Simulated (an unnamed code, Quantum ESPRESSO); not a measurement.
# TePb (Fm-3m): Raman and infrared activity

Which lines does TePb (Fm-3m) show in Raman and infrared spectra?

Program: Quantum ESPRESSO 8.0 development, patched. Level of theory: DFT LDA, scalar-relativistic, plane waves, PseudoDojo norm-conserving pseudopotentials. Results are calculated unless marked as measured.

The experiments to compare with:

“Correlated local dipoles in PbTe” (2017, arxiv:1709.02863) reports for PbTe, rocksalt, by single-crystal x-ray diffraction (melt-grown single-crystal fragment, about 42 um across, 125 K): lattice constant a (cubic lattice constant a at 125 K) 6.4397 ± 0.0001 Å.

“Lattice Properties of PbX (X = S, Se, Te): Experimental Studies and ab initio Calculations Including Spin-Orbit Effects” (2008, arxiv:0808.3152) quotes from earlier work for PbTe, rock salt (bulk crystal, 300 K): infrared mode (TO at Gamma) 32 cm⁻¹ [soft, strongly temperature-dependent mode (18 cm-1 at 5 K); room-temperature value not …].

Report form: the programs' logs are mostly left out.

In doubt: the program warns that the response may not be converged on this k-mesh (step 10), which bears on the force constants and all frequencies.

## (1) Set-up

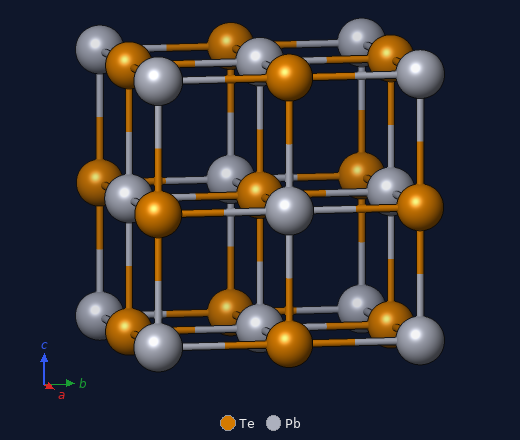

The starting structure, seen slightly off an axis (tellurium orange, lead light grey). This picture shows the conventional cell, with its axes. Some periodic images of atoms are drawn too.

## (2) A first look

Before anything dear is run, a loose run with smearing shows whether this is a metal and how far the cell is from rest.

File probe.in:

```
&control
   calculation = 'scf'
   prefix = 'x'
   outdir = './tmp'
   pseudo_dir = './pseudo'
   tprnfor = .true.
   tstress = .true.
   verbosity = 'high'
/
&system
   ibrav = 0
   nat = 2
   ntyp = 2
   ecutwfc = 82.0
   occupations = 'smearing'
   smearing = 'gaussian'
   degauss = 0.01
/
&electrons
   conv_thr = 1.0d-07
   mixing_beta = 0.7
   electron_maxstep = 100
/
ATOMIC_SPECIES
 Te    127.6000  Te.upf
 Pb    207.2000  Pb.upf
CELL_PARAMETERS angstrom
    -3.231000000    0.000000000    3.231000000
     0.000000000    3.231000000    3.231000000
    -3.231000000    3.231000000    0.000000000
ATOMIC_POSITIONS crystal
 Te     0.500000000   0.500000000   0.500000000
 Pb     0.000000000   0.000000000   0.000000000
K_POINTS automatic
 6 6 6 0 0 0
```

Command:

```console
$ OMP_NUM_THREADS=1 mpirun -n 4 pw.x -nk 4 -in probe.in > probe.out
```

Read from the output:

```yaml
volume_per_atom: 33.73 Å³
pressure: -1.707 GPa
gap_on_the_k_mesh: 0.6554 eV
```

A gap of 0.66 eV opens on this mesh, so the crystal is taken as an insulator; the start stands at -1.7 GPa.

## (3) Relaxation

The relaxation runs at a cutoff a fifth above that of the response, since stress converges more slowly with the basis than frequencies do. Forces and stress are brought to rest with tight thresholds.

File relax.in:

```
&control
   calculation = 'vc-relax'
   prefix = 'x'
   outdir = './tmp'
   pseudo_dir = './pseudo'
   tprnfor = .true.
   tstress = .true.
   forc_conv_thr = 2.0d-05
   etot_conv_thr = 1.0d-07
   nstep = 40
/
&system
   ibrav = 0
   nat = 2
   ntyp = 2
   ecutwfc = 98
   occupations = 'fixed'
   nbnd = 17
/
&electrons
   conv_thr = 1.0d-11
   mixing_beta = 0.7
   electron_maxstep = 100
/
&ions
/
&cell
   press_conv_thr = 0.2
/
ATOMIC_SPECIES
 Te    127.6000  Te.upf
 Pb    207.2000  Pb.upf
CELL_PARAMETERS angstrom
    -3.231000000    0.000000000    3.231000000
     0.000000000    3.231000000    3.231000000
    -3.231000000    3.231000000    0.000000000
ATOMIC_POSITIONS crystal
 Te     0.500000000   0.500000000   0.500000000
 Pb     0.000000000   0.000000000   0.000000000
K_POINTS automatic
 6 6 6 0 0 0
```

Command:

```console
$ OMP_NUM_THREADS=1 mpirun -n 4 pw.x -nk 4 -in relax.in > relax.out
```

Relaxation path:

| step | energy less that of the first step (eV) | largest force (eV/Å) | pressure (GPa) | volume (Å³) |
| --- | --- | --- | --- | --- |
| 1 | 0.0000 | 0.0000 | -1.71 | 67.46 |
| 2 | -0.0056 | 0.0000 | -1.34 | 66.87 |
| 3 | -0.0113 | 0.0000 | -0.76 | 66.00 |
| 4 | -0.0138 | 0.0000 | 0.04 | 64.90 |
| 5 | -0.0138 | 0.0000 | 0.00 | 64.95 |
| 6 | -0.0138 | 0.0000 | 0.00 | 64.95 |
| 7 | -0.0137 | 0.0000 | 0.00 | 64.95 |

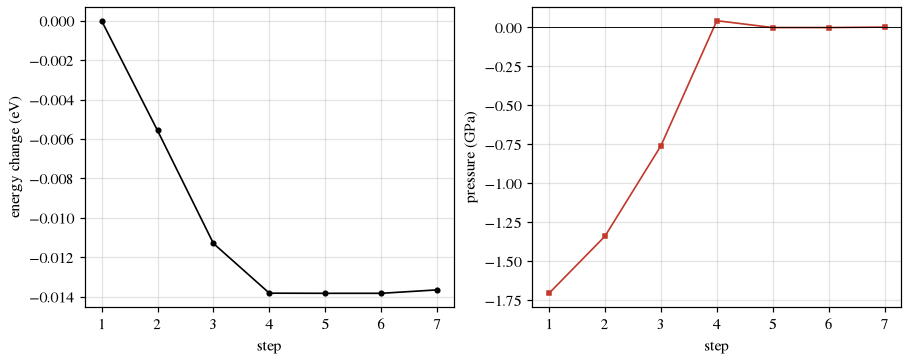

Energy and pressure along the relaxation.

| conventional cell, symmetrised | before | after | change |
| --- | --- | --- | --- |
| a (Å) | 6.462 | 6.381 | -1.3 % |
| b (Å) | 6.462 | 6.381 | -1.3 % |
| c (Å) | 6.462 | 6.381 | -1.3 % |
| volume (Å³/atom) | 33.73 | 32.48 | -3.7 % |

The relaxed structure:

```
CELL_PARAMETERS angstrom
-3.19050 0.00000 3.19050
0.00000 3.19050 3.19050
-3.19050 3.19050 0.00000
ATOMIC_POSITIONS crystal
Te 0.50000 0.50000 0.50000
Pb 0.00000 0.00000 0.00000
```

The last row of the table of steps is pw.x's closing run on a basis chosen anew for the final cell, so its energy can jump.

This step gave:

```
volume per atom   : 32.48 Å³
pressure          : 0.002 GPa
gap on the k-mesh : 0.5759 eV
```

The volume changes by -3.7 % from the cell with which this run began.

## (4) Ground state

Perturbation theory inherits every error of the wavefunctions, so the threshold is set near the limit of the arithmetic. With a gap, occupations are fixed, which also allows the response to an electric field.

File scf.in:

```
&control
   calculation = 'scf'
   prefix = 'x'
   outdir = './tmp'
   pseudo_dir = './pseudo'
   tprnfor = .true.
   tstress = .true.
/
&system
   ibrav = 0
   nat = 2
   ntyp = 2
   ecutwfc = 82.0
   occupations = 'fixed'
   nbnd = 17
/
&electrons
   conv_thr = 1.0d-12
   mixing_beta = 0.7
   electron_maxstep = 100
/
ATOMIC_SPECIES
 Te    127.6000  Te.upf
 Pb    207.2000  Pb.upf
CELL_PARAMETERS angstrom
    -3.190495526    0.000000000    3.190495526
     0.000000000    3.190495526    3.190495526
    -3.190495526    3.190495526    0.000000000
ATOMIC_POSITIONS crystal
 Te     0.500000000   0.500000000   0.500000000
 Pb     0.000000000   0.000000000   0.000000000
K_POINTS automatic
 6 6 6 0 0 0
```

Command:

```console
$ OMP_NUM_THREADS=1 mpirun -n 4 pw.x -nk 4 -in scf.in > scf.out
```

This step gave:

- pressure: -0.003000 GPa

The cell stands at -0.0030 GPa, close enough for phonons.

## (5) Zone-centre response

At q = 0 one unit cell holds all displacements; symmetry groups them into irreducible representations that are solved one by one. The response to a field gives ε∞ and the Born charges, which polar modes need. Third-order response adds the Raman tensors.

File ph.in:

```
phonons
&inputph
   prefix = 'x'
   outdir = './tmp'
   fildyn = 'g.dyn'
   tr2_ph = 1.0d-18
   epsil = .true.
   lraman = .true.
   elop = .true.
/
0.000000000000 0.000000000000 0.000000000000
```

Command:

```console
$ OMP_NUM_THREADS=1 mpirun -n 4 ph.x -nk 4 -in ph.in > ph.out
```

Read from the output:

```
miss of the charge sum rule                                       : 0.04656 e
largest acoustic frequency at the zone centre before the sum rule : 0.74 cm⁻¹
highest optical zone-centre mode (no LO-TO term)                  : 36.44 cm⁻¹
lowest optical zone-centre mode                                   : 36.44 cm⁻¹
mean high-frequency dielectric constant                           : 36.39
largest Born charge in size (third of the trace)                  : 5.673 e
```

Born charge (rows field, columns displacement), before the sum rule (e), principal values of the symmetric part by kind of site:

| atom | atoms with these values | low | middle | high | mean |
| --- | --- | --- | --- | --- | --- |
| Te1 | 1 | -5.67 | -5.67 | -5.67 | -5.67 |
| Pb2 | 1 | 5.63 | 5.63 | 5.63 | 5.63 |

In full for Te1:

```
-5.67  0.00  0.00
 0.00 -5.67  0.00
 0.00  0.00 -5.67
```

High-frequency dielectric tensor:

```
36.39  0.00  0.00
 0.00 36.39  0.00
 0.00  0.00 36.39
```

The acoustic modes at Γ come out as far as 0.7 cm⁻¹ from zero, where they should vanish, a small numerical error; the Born charges miss their sum rule by 0.047 e, which is fair.

## (6) Zone-centre analysis

A rigid shift of the crystal must cost nothing, but grids and finite bases break this; the acoustic sum rule is imposed before the matrix is diagonalised again. With Born charges the intensities follow, and the static dielectric tensor.

File dynmat.in:

```
&input
   fildyn = 'g.dyn'
   asr = 'simple'
   fileig = 'dynmat.eig'
   lperm = .true.
/
```

Command:

```console
$ dynmat.x -in dynmat.in > dynmat.out
```

Numbers from this step:

```yaml
highest_optical_zone_centre_mode_no_lo_to_term: 36.41 cm⁻¹
lowest_optical_zone_centre_mode: 36.41 cm⁻¹
mean_static_dielectric_constant: 267.4
```

Unit eigenvectors of the mass-weighted matrix after the sum rule; no LO-TO term. The modes at Γ (shares of kinetic energy by element, %):

| mode | frequency (cm⁻¹) | symmetry | Te % | Pb % |
| --- | --- | --- | --- | --- |
| 1 | 0.0 | acoustic | 38 | 62 |
| 2 | 0.0 | acoustic | 38 | 62 |
| 3 | 0.0 | acoustic | 38 | 62 |
| 4 | 36.4 | T1u | 62 | 38 |
| 5 | 36.4 | T1u | 62 | 38 |
| 6 | 36.4 | T1u | 62 | 38 |

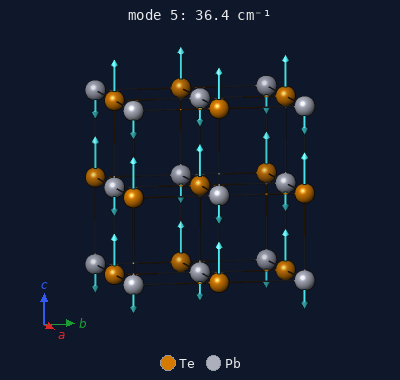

Displacement patterns of mode 5 at Γ; arrows are exaggerated. Some periodic images of atoms are drawn too.

Degenerate modes summed, no LO-TO term. Lines of the infrared spectrum (strongest = 100):

| position (cm⁻¹) | lines merged | label | IR intensity, relative |
| --- | --- | --- | --- |
| 36 | 3 | T1u | 100 |

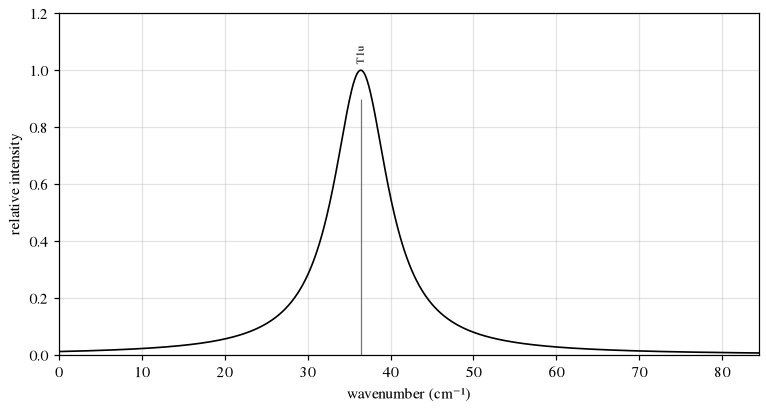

The infrared spectrum, broadened with Lorentzians of width 8 cm⁻¹; bars mark the lines.

Static dielectric tensor (ions relaxed, fixed cell):

```
267.4   0.0   0.0
  0.0 267.4   0.0
  0.0   0.0 267.4
```

The rule moves no optical mode by more than 0.1 cm⁻¹.

## (7) Sum rules set otherwise (asr crystal)

The rule can be imposed in more than one way; the choices should agree where the raw error is small.

File dynmat.in:

```
&input
   fildyn = 'g.dyn'
   asr = 'crystal'
   fileig = 'dynmat.eig'
   lperm = .true.
/
```

Command:

```console
$ dynmat.x -in dynmat.in > dynmat.out
```

Numbers from this step:

* highest optical zone-centre mode (no LO-TO term): 36.42 cm⁻¹
* lowest optical zone-centre mode: 36.42 cm⁻¹
* mean static dielectric constant: 267.3

Zone-centre frequencies as printed; negative means imaginary. Modes:

| mode | frequency (cm⁻¹) |
| --- | --- |
| 1 | 0 |
| 2 | 0 |
| 3 | 0 |
| 4 | 36.42 |
| 5 | 36.42 |
| 6 | 36.42 |

Against the first rule no mode moves by more than 0.1 cm⁻¹.

## (8) Sum rules set otherwise: a sum rule for molecules or wires on a crystal

This rule also removes rotations, which suits wires and not a crystal; it is tried to see the harm.

File dynmat.in:

```
&input
   fildyn = 'g.dyn'
   asr = 'one-dim'
   fileig = 'dynmat.eig'
   lperm = .true.
/
```

Command:

```console
$ dynmat.x -in dynmat.in > dynmat.out
```

The run ended normally, but on settings that are not sound.

The fault: a sum rule for molecules or wires on a crystal; 1 optical mode is projected out to zero frequency, as if it were a rotation, and the static dielectric tensor is spoilt.

For a crystal the rule has to be 'simple' or 'crystal'.

Zone-centre frequencies as printed; negative means imaginary. Modes:

| mode | frequency (cm⁻¹) |
| --- | --- |
| 1 | 0 |
| 2 | 0 |
| 3 | 0 |
| 4 | 0 |
| 5 | 36.42 |
| 6 | 36.42 |

## (9) The LO-TO splitting (1 0 0)

A longitudinal polar mode sets up a macroscopic field that stiffens it; the term hangs on the direction from which q goes to zero.

File dynmat.in:

```
&input
   fildyn = 'g.dyn'
   asr = 'simple'
   fileig = 'dynmat.eig'
   q(1) = 1.0
   q(2) = 0.0
   q(3) = 0.0
/
```

Command:

```console
$ dynmat.x -in dynmat.in > dynmat.out
```

This step gave:

- highest mode moved by the LO-TO term: 98.69 cm⁻¹

Zone-centre frequencies as printed; negative means imaginary. Modes:

| mode | frequency (cm⁻¹) |
| --- | --- |
| 1 | 0 |
| 2 | 0 |
| 3 | 0 |
| 4 | 36.41 |
| 5 | 36.41 |
| 6 | 98.69 |

The field moves one mode, from 36 to 99 cm⁻¹; the others stay.

## (10) Cross-check with the unnamed code

The same cell goes through another code at the same cutoff. The files are of one family, but the unnamed code's library holds files of its own making for some heavy elements, so those for Pb and Te may differ. Its k mesh is centred on Γ.

This step: DFT LDA, scalar-relativistic, plane waves, norm-conserving pseudopotentials of its library (PseudoDojo's, some remade) (unnamed code).

File input.yaml:

```yaml
crystal:
  lattice:
    - [-3.190495526, 0.0, 3.190495526]
    - [0.0, 3.190495526, 3.190495526]
    - [-3.190495526, 3.190495526, 0.0]
  atoms:
    - { symbol: Te, position: [0.5, 0.5, 0.5] }
    - { symbol: Pb, position: [0.0, 0.0, 0.0] }
kpoints:
  mp_grid: { grid: [6, 6, 6] }
hamiltonian:
  xc: lda
  pseudopotentials: { kind: nc, accuracy: standard }
scf:
  occupations: { method: fixed }
output:
  eigenvalues: true
basis:
  ecutwfc: 1115.667
phonons:
  method: dfpt
  dielectric: true
  rigid_motions: translations
  raman: true
```

Command:

```console
$ dft run input.yaml --threads 4 --pin off --max-ram 8192MiB --backend cpu --events-out ev --progress --plain --runs-dir out
```

Run time: 6.6 min. Hardware: 4 threads; peak memory 2.1 GiB.

This step gave:

```
gap on the k-mesh                                : 0.5803 eV
sum-rule residual before enforcement             : 1.47e-4 eV/Å²
miss of the charge sum rule                      : 0.005887 e
estimated error of the dielectric tensor         : 0.1817
estimated error of the Born charges              : 0.06668 e
highest optical zone-centre mode (no LO-TO term) : 35.86 cm⁻¹
lowest optical zone-centre mode                  : 35.86 cm⁻¹
mean high-frequency dielectric constant          : 32.63
largest Born charge in size (third of the trace) : 6.014 e
mean static dielectric constant                  : 302.4
highest mode moved by the LO-TO term             : 109.2 cm⁻¹
```

Transverse modes. Lines of the infrared spectrum (strongest = 100):

| position (cm⁻¹) | label | IR intensity ((D/Å)²/amu), degenerate modes summed, relative |
| --- | --- | --- |
| 36 | T1u | 100 |

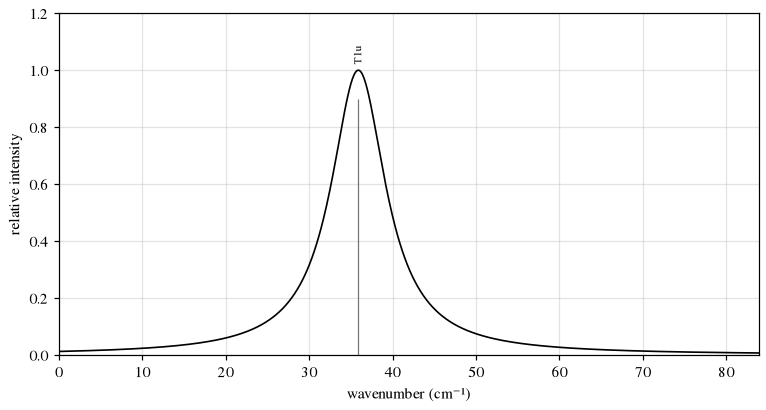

The infrared spectrum, broadened with Lorentzians of width 8 cm⁻¹; bars mark the lines.

The log warns that the force constants on this k mesh are to be taken as unconverged.

## (11) Side by side: QE PseudoDojo and the unnamed code, library NC

Numbers from this step:

```yaml
root_mean_square_difference: 0.55 cm⁻¹
largest_difference: 0.55 cm⁻¹
```

Frequencies side by side, by row:

| q (reciprocal lattice) | mode | QE PseudoDojo (cm⁻¹) | unnamed code, library NC (cm⁻¹) |
| --- | --- | --- | --- |
| 0 0 0 | 1 | 0 | 0 |
| 0 0 0 | 2 | 0 | 0 |
| 0 0 0 | 3 | 0 | 0 |
| 0 0 0 | 4 | 36.41 | 35.86 |
| 0 0 0 | 5 | 36.41 | 35.86 |
| 0 0 0 | 6 | 36.41 | 35.86 |

The two runs side by side. Further quantities:

| quantity | QE PseudoDojo | unnamed code, library NC |
| --- | --- | --- |
| mean ε∞ | 36.39 | 32.63 |
| largest Born charge in size (e; the first before, the second after the charge sum rule) | 5.673 | 6.014 |
| summed IR intensity ((D/Å)²/amu) | 27.98 | 31.7 |

At the zone centre the largest difference (acoustic modes at Γ apart) is 2 % of the highest mode; ε∞ differs by 12 %.

## (12) Summary of results

```json
{
  "space group after relaxation": "Fm-3m",
  "volume per atom": "32.5 Å³",
  "gap on the k-mesh": "0.576 eV",
  "highest optical zone-centre mode (no LO-TO term)": "36.4 cm⁻¹",
  "highest mode moved by the LO-TO term (probably not converged in the k mesh)": "98.7 cm⁻¹",
  "mean high-frequency dielectric constant (probably not converged in the k mesh)": "36.4",
  "largest Born charge in size (third of the trace) (probably not converged in the k mesh)": "5.67 e",
  "mean static dielectric constant (probably not converged in the k mesh)": "267.4",
  "imaginary optical modes at the zone centre (no q mesh in this session)": "none",
  "largest difference from the unnamed code, library NC": "0.55 cm⁻¹"
}
```

**Reading.** No mode is Raman active in this structure; the strongest infrared line lies at 36 cm⁻¹. At the LDA level the optical modes of TePb (Fm-3m) at the zone centre (no LO-TO term) lie at 36 cm⁻¹. Along the directions run, the highest mode that the macroscopic field moves lies at 99 cm⁻¹. Lattice motion raises the mean dielectric constant from 36.39 to 267.4. ε∞, the Born charges and what follows from them are probably not converged in the k mesh. The Lyddane-Sachs-Teller relation holds: (ωLO/ωTO)² is 7.35 and ε₀/ε∞ is 7.35. QE PseudoDojo and the unnamed code, library NC agree to 0.55 cm⁻¹ (2 % of the highest mode compared) on all solved modes but the acoustic ones at Γ, without the LO-TO term. The highest LO mode, which hangs on the field response, is 99 against 109 cm⁻¹. The mean ε∞ is 36.39 against 32.63: the first is summed on the ground state's k mesh, while the unnamed code refines the mesh of its field response, and the potentials differ. These are harmonic frequencies at zero temperature: anharmonic shifts and linewidths and thermal expansion are left out. Spin-orbit coupling is left out, which can matter for the heavy elements here. The total energies of the two programs lie far apart, so at least one potential file in the unnamed code's library differs from the published one read by the first program. The unnamed code's log warns that force constants on this k mesh are to be taken as unconverged, an error that the frequencies of both programs share. The build is a development version in which the Raman tensors of release 7.5 are mended; dynmat.x leaves out the electro-optic term of LO lines.

Computed beside measured:

| quantity | measured | LDA PseudoDojo norm-conserving, Quantum ESPRESSO |
| --- | --- | --- |
| lattice constant a (Å) | 6.4397 | 6.381 (-0.9 %) |
| infrared mode, TO at Gamma (cm⁻¹) | 32 | 36 (+13.7 %) |

Measured values from arxiv:1709.02863 (2017) and arxiv:0808.3152 (2008).

How well it matches: The lattice constant a is off by -0.9 %: fair agreement. The infrared mode is off by +13.7 %. The grades are ours: good and fair within 0.7 and 1.5 % for the lattice constant a and 3 and 7 % for the infrared mode. For lattice constants and infrared mode the calculation has a static lattice, without zero-point motion or thermal expansion (measured at up to 300 K). Limits of convergence are named above.

[Host names and launcher messages were left out of these logs when they were recorded.]

[Logs are printed without paths, hosts, clocks, repeated set-up lines and the standing remarks that a program may print on its own settings, such as how far it seeks lower states.]

[Hosts, paths, dates, database ids (printed as entryN), source tags and the programs' standing remarks are cut or masked in the printed files.]
